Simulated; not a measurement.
# Phonon dispersion of LiF

Griceite (LiF, space group Fm3̄m, No. 225); a = 3.905 Å. Frequencies computed with LDA by density-functional perturbation theory on 4 × 4 × 4 wavevectors (a plane-wave cutoff of 1143 eV and 12 × 12 × 12 k-points), at the computed lattice constants. The density of states beside it is slightly smoothed.

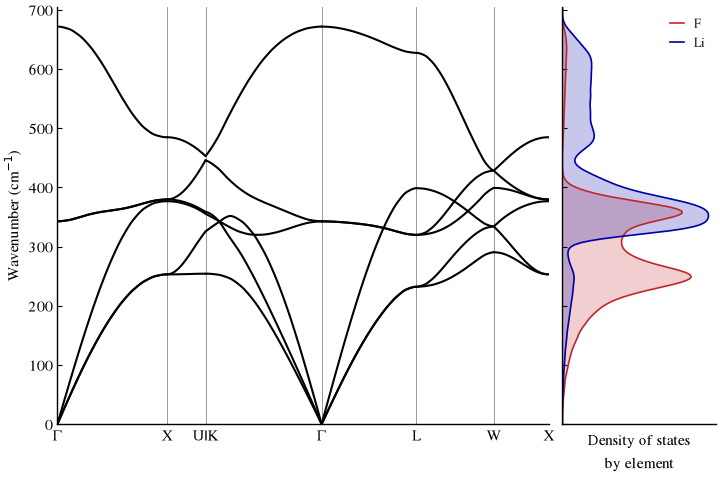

## Questions

1. What do the slopes of the acoustic branches at Γ tell?
2. How many atoms does the primitive cell hold, judging by the number of branches?
3. Which of the acoustic branches coincide along a line from Γ?
4. What is the highest frequency on the path, in cm⁻¹ and in THz?

## Answers

1. The slopes of the acoustic branches next to Γ give speeds of sound towards X of 4.9 km/s for the two transverse waves and 7.4 km/s for the longitudinal one.
2. Two: there are 6 branches, three for each atom.
3. Along Γ–X, for example, the two lowest branches coincide: they are the transverse acoustic pair, which reaches 253 cm⁻¹ at X.
4. 672 cm⁻¹, which is 20.14 THz.

In the lowest 30 % of the frequency range F has 79 % of the density of states, in the highest quarter Li has 89 %. Close to Γ the long-range electric field of the longitudinal optical vibrations matters: towards X the highest mode starts at 672 cm⁻¹, while without that field no zone-centre mode would lie above 343 cm⁻¹.

The run (DFPT phonons, LDA, LiF, 2 atoms, k-mesh 12×12×12, cutoff 1142.9 eV, q-mesh 4×4×4) took 58 s on 4 threads of Intel Xeon Platinum 8488C (Sapphire Rapids), shared host.
